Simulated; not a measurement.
# The band structure of MoSe₂, by element

Two layers of MoSe₂, with a = 3.288 Å in the plane. Calculated with the PBE functional and spin–orbit coupling (a plane-wave cutoff of 420 eV and 12 × 12 × 1 k-points). The size of the dots shows how much of each state lies on each element, as shares of the weight projected on atoms.

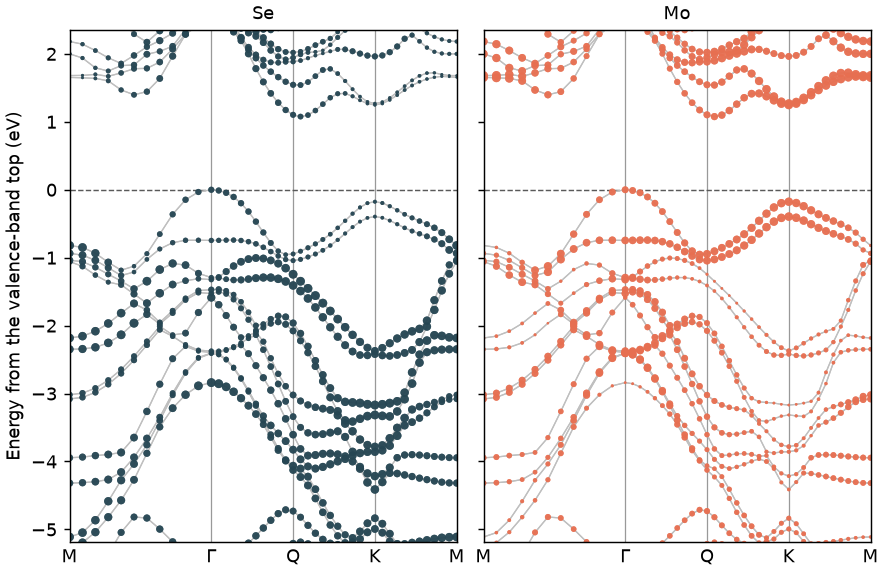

At the valence-band top, at Γ, 55 % of the weight lies on Mo and 45 % on Se. At the conduction-band bottom, between Q and K (about 9 % of the way from Q), 61 % of the weight lies on Mo and 39 % on Se. On the lines shown, the highest filled state is at Γ, the lowest empty one between Q and K (about 9 % of the way from Q). The gap between them is 1.08 eV and indirect; the smallest vertical gap is 1.42 eV, at K. Gaps from PBE tend to fall short of measured ones, often by a third or more.

The run (SCF and bands, PBE+D3(BJ), spin-orbit, MoSe2, 6 atoms, k-mesh 12×12×1, cutoff 420 eV) took 2.6 min on 4 threads of Arm Neoverse V2, shared host.
